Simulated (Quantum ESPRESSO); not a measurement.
# Angle-resolved view of the (101) face of In (6-atom slab), part 3 of 3

How far below the vacuum do the levels of the (101) face of In (6-atom slab) lie, and where along the normal do they sit? Spin–orbit coupling is left out of the bands unless a step names it.

Quantum ESPRESSO 7.5; DFT, PBEsol, plane waves, ultrasoft GBRV pseudopotentials, scalar-relativistic.

So far. Step 5 (Projected DOS and spectra): At the Fermi level the DOS is 2.78 states/eV a cell, and on the broadened curves In 5p holds 73 % of the total there.

## (6) Bands by layer

The bands are solved at chosen points on the fixed potential, and their plane-wave coefficients give each state's share by layer.

Input file bands.in:

```
&control
  calculation = 'bands'
  prefix = 'pes'
  outdir = './tmp'
  pseudo_dir = './pp'
  verbosity = 'high'
/
&system
  ibrav = 0
  nat = 6
  ntyp = 1
  ecutwfc = 40.0
  ecutrho = 200.0
  occupations = 'smearing'
  nbnd = 49
  smearing = 'fd'
  degauss = 0.00367
/
&electrons
  conv_thr = 3.6e-08
  mixing_beta = 0.3
  electron_maxstep = 120
  mixing_mode = 'local-TF'
  diago_full_acc = .true.
/
ATOMIC_SPECIES
In 114.8180 in_pbesol_v1.4.uspp.F.UPF
CELL_PARAMETERS angstrom
 3.376906250 0.000000000 0.000000000
 -5.188977790 2.849544940 0.000000000
 0.000000000 0.000000000 29.584403690
ATOMIC_POSITIONS crystal
In 0.000001800 0.313650000 0.729223740
In 0.000002300 0.011631830 0.637559650
In 0.000000000 0.710200610 0.545917450
In 0.000000000 0.408631290 0.454082550
In 0.000000720 0.107199720 0.362440120
In -0.000000670 0.805182620 0.270776460
K_POINTS crystal
42
 0.50000000 0.00000000 0.00000000 1
 0.46428571 0.00000000 0.00000000 1
 0.42857143 0.00000000 0.00000000 1
 0.39285714 0.00000000 0.00000000 1
 0.35714286 0.00000000 0.00000000 1
 0.32142857 0.00000000 0.00000000 1
 ! [... 34 more points ...]
 0.05000000 0.05000000 0.00000000 1
 0.02500000 0.02500000 0.00000000 1
```

Run with:

```bash
$ OMP_NUM_THREADS=1 mpirun -n 4 pw.x -nk 4 -in bands.in > bands.out
```

What it wrote:

```text
[banner, memory and clock lines left out]
Program PWSCF v.7.5 starts

          URL

     Atomic positions and unit cell read from directory:
     ./tmp/pes.save/

     G-vector sticks info

     bravais-lattice index     =            0
     lattice parameter (alat)  =       6.3814  a.u.
     unit-cell volume          =    1921.1175 (a.u.)^3
     number of atoms/cell      =            6
     number of atomic types    =            1
     number of electrons       =        78.00
     number of Kohn-Sham states=           49
     kinetic-energy cutoff     =      40.0000  Ry
     charge density cutoff     =     200.0000  Ry
     Exchange-correlation= SLA  PW   PSX  PSC
                           (   1   4  10   8   0   0   0)

     celldm(1)=   6.381428  celldm(2)=   0.000000  celldm(3)=   0.000000
     celldm(4)=   0.000000  celldm(5)=   0.000000  celldm(6)=   0.000000

     crystal axes: (cart. coord. in units of alat)
               a(1) = (   1.000000   0.000000   0.000000 )
               a(2) = (  -1.536607   0.843833   0.000000 )
               a(3) = (   0.000000   0.000000   8.760801 )

     reciprocal axes: (cart. coord. in units 2 pi/alat)
               b(1) = (  1.000000  1.820985 -0.000000 )
               b(2) = (  0.000000  1.185069  0.000000 )
               b(3) = (  0.000000 -0.000000  0.114145 )

     PseudoPot. # 1 for In read from file:
     ./pp/in_pbesol_v1.4.uspp.F.UPF
     Pseudo is Ultrasoft + core correction, Zval = 13.0
     Generated by new atomic code, or converted to UPF format
     Using radial grid of  889 points,  6 beta functions with:
                l(1) =   0
                l(2) =   0
                l(3) =   1
                l(4) =   1
                l(5) =   2
                l(6) =   2
     Q(r) pseudized with  6 coefficients,  rinner =    1.400   1.400   1.400
                                                       1.400   1.400

     atomic species   valence    mass     pseudopotential
     In               13.00   114.81800     In( 1.00)

     No symmetry found

                                    s                        frac. trans.

      isym =  1     identity

 cryst.   s( 1) = (     1          0          0      )
                  (     0          1          0      )
                  (     0          0          1      )

 cart.    s( 1) = (  1.0000000 -0.0000000  0.0000000 )
                  (  0.0000000  1.0000000  0.0000000 )
                  (  0.0000000  0.0000000  1.0000000 )

   Cartesian axes

     site n.     atom                  positions (alat units)
         1        In     tau(   1) = (  -0.4819550   0.2646682   6.3885841  )
         2        In     tau(   2) = (  -0.0178713   0.0098153   5.5855332  )
         3        In     tau(   3) = (  -1.0912992   0.5992907   4.7826741  )
         4        In     tau(   4) = (  -0.6279057   0.3448166   3.9781269  )
         5        In     tau(   5) = (  -0.1647231   0.0904587   3.1752658  )
         6        In     tau(   6) = (  -1.2372499   0.6794397   2.3722187  )

   Crystallographic axes

     site n.     atom                  positions (cryst. coord.)
         1        In     tau(   1) = (  0.0000018  0.3136500  0.7292237  )
         2        In     tau(   2) = (  0.0000023  0.0116318  0.6375597  )
         3        In     tau(   3) = (  0.0000000  0.7102006  0.5459175  )
         4        In     tau(   4) = ( -0.0000000  0.4086313  0.4540826  )
         5        In     tau(   5) = (  0.0000007  0.1071997  0.3624401  )
         6        In     tau(   6) = ( -0.0000007  0.8051826  0.2707765  )

     number of k points=    42  Fermi-Dirac smearing, width (Ry)=  0.0037
                       cart. coord. in units 2pi/alat
        k(    1) = (   0.5000000   0.9104924   0.0000000), wk =   0.0476190
        k(    2) = (   0.4642857   0.8454572   0.0000000), wk =   0.0476190
        k(    3) = (   0.4285714   0.7804220   0.0000000), wk =   0.0476190
        k(    4) = (   0.3928571   0.7153868   0.0000000), wk =   0.0476190
        k(    5) = (   0.3571429   0.6503517   0.0000000), wk =   0.0476190
        k(    6) = (   0.3214286   0.5853165   0.0000000), wk =   0.0476190
        k(    7) = (   0.2857143   0.5202814   0.0000000), wk =   0.0476190
        k(    8) = (   0.2500000   0.4552462   0.0000000), wk =   0.0476190
        k(    9) = (   0.2142857   0.3902110   0.0000000), wk =   0.0476190
        k(   10) = (   0.1785714   0.3251758   0.0000000), wk =   0.0476190
        k(   11) = (   0.1428571   0.2601407   0.0000000), wk =   0.0476190
        k(   12) = (   0.1071429   0.1951055   0.0000000), wk =   0.0476190
        k(   13) = (   0.0714286   0.1300703   0.0000000), wk =   0.0476190
        k(   14) = (   0.0357143   0.0650352   0.0000000), wk =   0.0476190
        k(   15) = (   0.0000000   0.0000000   0.0000000), wk =   0.0476190
        k(   16) = (   0.0000000   0.0740668   0.0000000), wk =   0.0476190
[...]
cryst. coord.
[...]
k(   35) = (   0.2000000   0.2000000   0.0000000), wk =   0.0476190
        k(   36) = (   0.1750000   0.1750000   0.0000000), wk =   0.0476190
        k(   37) = (   0.1500000   0.1500000   0.0000000), wk =   0.0476190
        k(   38) = (   0.1250000   0.1250000   0.0000000), wk =   0.0476190
        k(   39) = (   0.1000000   0.1000000   0.0000000), wk =   0.0476190
        k(   40) = (   0.0750000   0.0750000   0.0000000), wk =   0.0476190
        k(   41) = (   0.0500000   0.0500000   0.0000000), wk =   0.0476190
        k(   42) = (   0.0250000   0.0250000   0.0000000), wk =   0.0476190

     Dense  grid:    91903 G-vectors     FFT dimensions: (  30,  54, 256)

     Smooth grid:    65723 G-vectors     FFT dimensions: (  25,  45, 225)

     Dynamical RAM for                 wfc:       6.14 MB

     Dynamical RAM for     wfc (w. buffer):       6.14 MB

     Dynamical RAM for           str. fact:       1.40 MB

     Dynamical RAM for           local pot:       0.00 MB

     Dynamical RAM for          nlocal pot:      13.52 MB

     Dynamical RAM for                qrad:       1.14 MB

     Dynamical RAM for          rho,v,vnew:      13.70 MB

     Dynamical RAM for           G-vectors:       5.76 MB

     Dynamical RAM for          h,s,v(r/c):       0.44 MB

     Dynamical RAM for          <psi|beta>:       0.08 MB

     Dynamical RAM for                 psi:      12.27 MB

     Dynamical RAM for                hpsi:      12.27 MB

     Dynamical RAM for                spsi:      12.27 MB

     Dynamical RAM for      wfcinit/wfcrot:      12.33 MB

     Dynamical RAM for           addusdens:      68.36 MB

     The potential is recalculated from file :
     ./tmp/pes.save/charge-density

     negative rho (up, down):  9.676E-05 0.000E+00
     Starting wfcs are   54 randomized atomic wfcs

     Band Structure Calculation
     Davidson diagonalization with overlap

     Computing kpt #:     1  of    11 on this pool

     Computing kpt #:     2  of    11 on this pool

     Computing kpt #:     3  of    11 on this pool

     Computing kpt #:     4  of    11 on this pool

     Computing kpt #:     5  of    11 on this pool

     Computing kpt #:     6  of    11 on this pool

     Computing kpt #:     7  of    11 on this pool

     Computing kpt #:     8  of    11 on this pool

     Computing kpt #:     9  of    11 on this pool

     Computing kpt #:    10  of    11 on this pool

     Computing kpt #:    11  of    11 on this pool

     ethr =  4.62E-11,  avg # of iterations = 39.3

     End of band structure calculation

          k = 0.5000 0.9105 0.0000 (  8162 PWs)   bands (ev):

   -10.9638 -10.9260 -10.8757 -10.8433 -10.8333 -10.8040 -10.8022 -10.7901
   -10.7670 -10.7381 -10.7370 -10.7001 -10.6676 -10.6336 -10.5759 -10.5246
   -10.5124 -10.5036 -10.4647 -10.4534 -10.4395 -10.4173 -10.4139 -10.4128
   -10.4030 -10.4021 -10.3943 -10.3875 -10.3873 -10.3766  -0.9296  -0.9226
    -0.6311  -0.5463  -0.0426   0.4461   0.9755   1.3788   2.0758   2.4340
     3.2409   3.5201   5.6968   6.1235   6.8301   7.5329   8.2992   8.6502
     9.0832

          k = 0.4643 0.8455 0.0000 (  8160 PWs)   bands (ev):

   -10.9493 -10.9092 -10.8571 -10.8349 -10.8148 -10.7991 -10.7837 -10.7801
   -10.7558 -10.7403 -10.7358 -10.7045 -10.6705 -10.6332 -10.5807 -10.5330
   -10.5146 -10.5096 -10.4694 -10.4576 -10.4470 -10.4288 -10.4261 -10.4184
   -10.4108 -10.4036 -10.4034 -10.3995 -10.3869 -10.3833  -0.8554  -0.8475
    -0.5609  -0.4709   0.0294   0.5178   1.0516   1.4694   2.1553   2.5144
     3.3175   3.5971   5.7554   6.1840   6.8825   7.6029   7.7381   8.1492
     8.3316

          k = 0.4286 0.7804 0.0000 (  8152 PWs)   bands (ev):

   -10.9129 -10.8649 -10.8062 -10.8052 -10.7829 -10.7691 -10.7643 -10.7495
   -10.7349 -10.7303 -10.7159 -10.7077 -10.6771 -10.6316 -10.5902 -10.5532
   -10.5302 -10.5244 -10.4868 -10.4720 -10.4715 -10.4577 -10.4556 -10.4376
   -10.4355 -10.4281 -10.4242 -10.4043 -10.4007 -10.3874  -0.6335  -0.6229
[...]
7.6225

          k = 0.3929 0.7154 0.0000 (  8170 PWs)   bands (ev):

[...]
6.9968

          k = 0.3571 0.6504 0.0000 (  8168 PWs)   bands (ev):

[...]
7.1372

          k = 0.3214 0.5853 0.0000 (  8198 PWs)   bands (ev):

[...]
7.5379

          k = 0.2857 0.5203 0.0000 (  8212 PWs)   bands (ev):

[...]
6.5992

          k = 0.2500 0.4552 0.0000 (  8242 PWs)   bands (ev):

[...]
7.1072

          k = 0.2143 0.3902 0.0000 (  8236 PWs)   bands (ev):

[...]
7.6560

          k = 0.1786 0.3252 0.0000 (  8236 PWs)   bands (ev):

[...]
8.6486

          k = 0.1429 0.2601 0.0000 (  8268 PWs)   bands (ev):

[...]
9.1643

          k = 0.1071 0.1951 0.0000 (  8230 PWs)   bands (ev):

[...]
9.8426

          k = 0.0714 0.1301 0.0000 (  8233 PWs)   bands (ev):

[...]
10.6179

          k = 0.0357 0.0650 0.0000 (  8255 PWs)   bands (ev):

[...]
12.1166

          k = 0.0000 0.0000 0.0000 (  8249 PWs)   bands (ev):

[...]
12.2669

          k = 0.0000 0.0741 0.0000 (  8259 PWs)   bands (ev):

[...]
12.0667

[...]
k = 0.2000 0.6012 0.0000 (  8184 PWs)   bands (ev):

[...]
7.1294

          k = 0.1750 0.5261 0.0000 (  8228 PWs)   bands (ev):

[...]
7.5455

          k = 0.1500 0.4509 0.0000 (  8245 PWs)   bands (ev):

[...]
7.6061

          k = 0.1250 0.3758 0.0000 (  8258 PWs)   bands (ev):

[...]
8.4396

          k = 0.1000 0.3006 0.0000 (  8266 PWs)   bands (ev):

[...]
9.1446

          k = 0.0750 0.2255 0.0000 (  8232 PWs)   bands (ev):

[...]
9.7136

          k = 0.0500 0.1503 0.0000 (  8228 PWs)   bands (ev):

[...]
-4.2268  -3.3096  -2.1553  -0.8927   1.4442   3.0221   4.8822   6.6694
     7.5990   8.3675   8.5076   9.7109  10.0300  10.1486  10.2778  10.3682
    10.6011

          k = 0.0250 0.0752 0.0000 (  8253 PWs)   bands (ev):

   -10.7908 -10.7857 -10.7817 -10.7718 -10.7652 -10.7579 -10.7454 -10.7369
   -10.7191 -10.7073 -10.7029 -10.6933 -10.6876 -10.6799 -10.6674 -10.6661
   -10.6492 -10.6464 -10.6086 -10.6040 -10.5728 -10.5372 -10.5292 -10.5148
   -10.5052 -10.5017 -10.4668 -10.4509 -10.4334 -10.3962  -5.5426  -5.1608
    -4.4972  -3.5776  -2.4160  -1.1361   1.1490   2.7533   4.6316   6.4316
     7.3531   8.1241   8.2681   9.9191  10.0371  11.2506  11.4421  11.7288
    12.0156

     XML data file, pseudopotentials, collected wavefunctions

                                        0.00s GPU  (     431 calls)
```

Wall time 52 s (4 MPI ranks of Intel Xeon 6975P-C (Granite Rapids), shared host).

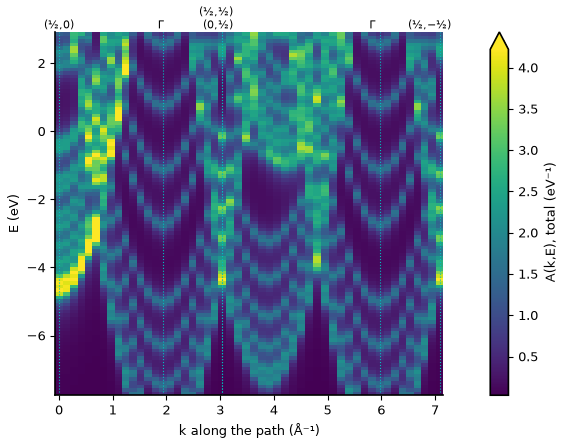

A(k,E), total over k along the path and E. Zero: Fermi level.

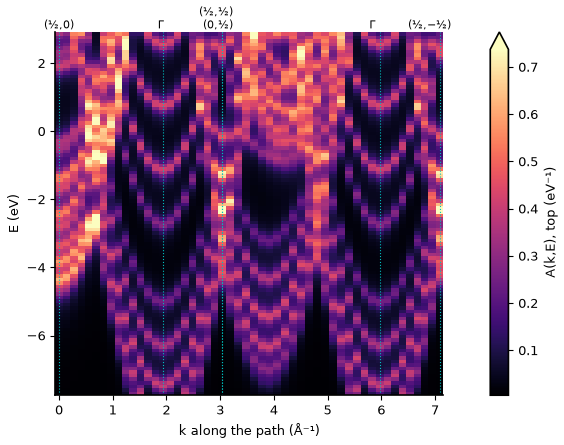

A(k,E), top over k along the path and E. Zero: Fermi level.

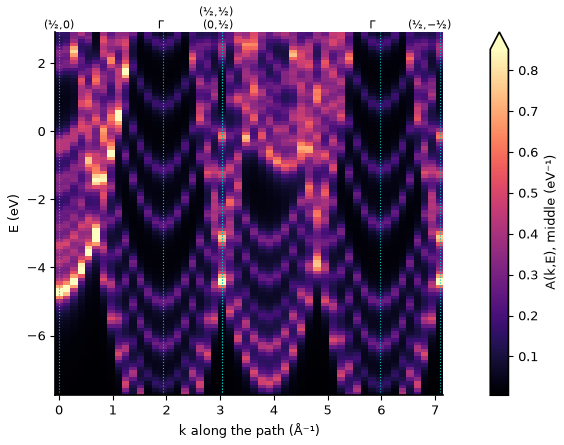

A(k,E), middle over k along the path and E. Zero: Fermi level.

Peaks of A(k,E) at the labelled points: for each region the eleven nearest the zero at most, each over 6 % of that point's highest, and the highest may be left out; weight and spread sum the levels within three half widths or 0.3 eV, so near peaks share levels. Peaks of the spectral function, the first 40 of 111 rows:

```csv
point,weight on,E (eV),A (1/eV),weight near the peak,rms spread of levels (eV)
"(½,0)",total,-3.84,2.487,4,0.432
"(½,0)",total,-3.36,2.331,3,0.416
"(½,0)",total,-2.82,2.362,3,0.382
"(½,0)",total,-2.44,2.288,2,0.202
"(½,0)",total,-1.7,2.312,2,0.179
"(½,0)",total,-1.38,2.281,2,0.179
"(½,0)",total,-0.52,2.397,2,0.14
"(½,0)",total,-0.32,2.356,2,0.14
"(½,0)",total,1.92,2.005,2,0.213
"(½,0)",total,2.32,2.071,2,0.213
"(½,0)",top,-4.36,0.626,0.708,0.323
"(½,0)",top,-3.84,0.588,0.81,0.408
"(½,0)",top,-3.36,0.476,0.652,0.412
"(½,0)",top,-2.8,0.445,0.643,0.396
"(½,0)",top,-2.42,0.551,0.438,0.197
"(½,0)",top,-1.68,0.435,0.433,0.174
"(½,0)",top,-1.38,0.545,0.433,0.174
"(½,0)",top,-0.32,0.364,0.283,0.138
"(½,0)",top,1.9,0.413,0.355,0.208
"(½,0)",top,2.3,0.329,0.355,0.208
"(½,0)",middle,-3.84,0.438,0.538,0.392
"(½,0)",middle,-3.36,0.507,0.579,0.382
"(½,0)",middle,-2.82,0.351,0.494,0.376
"(½,0)",middle,-2.44,0.275,0.246,0.199
"(½,0)",middle,-1.7,0.332,0.289,0.179
"(½,0)",middle,-1.38,0.34,0.289,0.179
"(½,0)",middle,-0.52,0.433,0.371,0.14
"(½,0)",middle,-0.32,0.435,0.371,0.14
"(½,0)",middle,1.92,0.305,0.316,0.213
"(½,0)",middle,2.32,0.332,0.316,0.213
Γ,total,-7.46,1.654,1,0
Γ,total,-6.3,1.685,1,0
Γ,total,-5.02,1.659,1,0
Γ,total,-2.74,1.642,1,0
Γ,total,-1.14,1.648,1,0
Γ,total,0.74,1.643,1,0
Γ,total,2.56,1.691,1,0
Γ,top,-7.46,0.403,0.245,0
Γ,top,-6.3,0.358,0.213,0
Γ,top,-5.02,0.257,0.152,0
```

States with weight above 0.08 nearest the zero at (½,0) of the zone, within the window kept, -8.0 to 2.9 eV (levels that the program groups as degenerate share a row):

```csv
E (eV),"weight, total","weight, top","weight, middle"
-3.84,1.00,0.28,0.19
-3.35,1.00,0.20,0.25
-2.82,1.00,0.17,0.14
-2.42,1.00,0.27,0.10
-1.72,1.00,0.16,0.14
-1.36,1.00,0.27,0.15
-0.56,1.00,0.12,0.18
-0.28,1.00,0.16,0.19
1.90,1.00,0.22,0.15
2.33,1.00,0.14,0.17
```

States with weight above 0.08 nearest the zero at Γ of the zone, within the window kept, -8.0 to 2.9 eV (levels that the program groups as degenerate share a row):

```csv
E (eV),"weight, total","weight, top","weight, middle"
-7.46,1.00,0.24,0.09
-6.30,1.00,0.21,0.17
-5.01,1.00,0.15,0.17
-2.75,1.00,0.18,0.16
-1.14,1.00,0.26,0.14
0.75,1.00,0.27,0.11
2.55,1.00,0.27,0.12
```

States with weight above 0.08 nearest the zero at (0,½) of the zone, within the window kept, -8.0 to 2.9 eV (levels that the program groups as degenerate share a row):

```csv
E (eV),"weight, total","weight, top","weight, middle"
-3.21,1.00,0.23,0.20
-3.08,1.00,0.15,0.29
-2.32,1.00,0.24,0.09
-2.25,1.00,0.25,0.10
-1.28,1.00,0.21,0.12
-1.23,1.00,0.23,0.17
-0.16,1.00,0.16,0.20
-0.11,1.00,0.12,0.18
2.24,1.00,0.20,0.13
2.51,1.00,0.16,0.17
```

States with weight above 0.08 nearest the zero at (½,½) of the zone, within the window kept, -8.0 to 2.9 eV (levels that the program groups as degenerate share a row):

```csv
E (eV),"weight, total","weight, top","weight, middle"
-3.21,1.00,0.23,0.20
-3.08,1.00,0.15,0.29
-2.32,1.00,0.24,0.09
-2.25,1.00,0.25,0.10
-1.28,1.00,0.21,0.12
-1.23,1.00,0.23,0.17
-0.16,1.00,0.16,0.20
-0.11,1.00,0.12,0.18
2.24,1.00,0.20,0.13
2.51,1.00,0.16,0.17
```

## (7) Outcome

| Property | Result |
| --- | --- |
| work function | 3.95 eV |

**Reading.** The Fermi level of the (101) face of In (6-atom slab) lies 3.95 eV below the vacuum. No level with weight over 0.3 between −3.0 and 3.0 eV at the labelled points has over 36 % of its weight in the top region and under 6 % in the middle, the test used here for a surface state; levels near these limits can still be surface states of a thicker slab. At 21.2 eV the valence spectrum has its highest listed peaks within 10.8 eV at 0.7 eV (In 5p), 4.4 eV (In 5p) and 5.9 eV (In 5p). At 1486.7 eV the valence spectrum has its highest listed peaks within 13 eV at 0.7 eV (In 5p), 2.2 eV (In 5s), 2.9 eV (In 5s), 4.4 eV (In 5s) and 5.9 eV (In 5s), and the deeper In 4d line at 14.4 eV is higher still (without the spin–orbit splitting that a measurement shows). The shell named is the one with most of the intensity, cross sections included, not always the one with most states there. In the main run, from 1486.7 eV towards hard X-rays the In 5s share grows by 14 points, as its cross section falls more slowly with photon energy than those of the shells it gains on. Semilocal functionals put filled localised shells such as In 4d too near the top of the filled states. Small or evenly spaced maxima in the DOS and spectra can be ripples of the k-mesh or the slab's few quantum-well levels. Spin–orbit coupling is left out, which matters for the heavy atoms here. The slab's own atoms span 13.6 Å, so bulk bands appear as a few quantum-well levels, and states of the two faces can mix.

[Logs are printed without paths, hosts, clocks, repeated set-up lines and the standing remarks that a program may print on its own settings, such as how far it seeks lower states.]

[Hosts, paths, dates, database ids (printed as entryN), source tags and the programs' standing remarks are cut or masked in the printed files.]

[Maps of the electrostatic potential energy from the unnamed code leave out the sawtooth potential of an applied field or a dipole correction, so their vacuum need not be flat; work functions include it.]
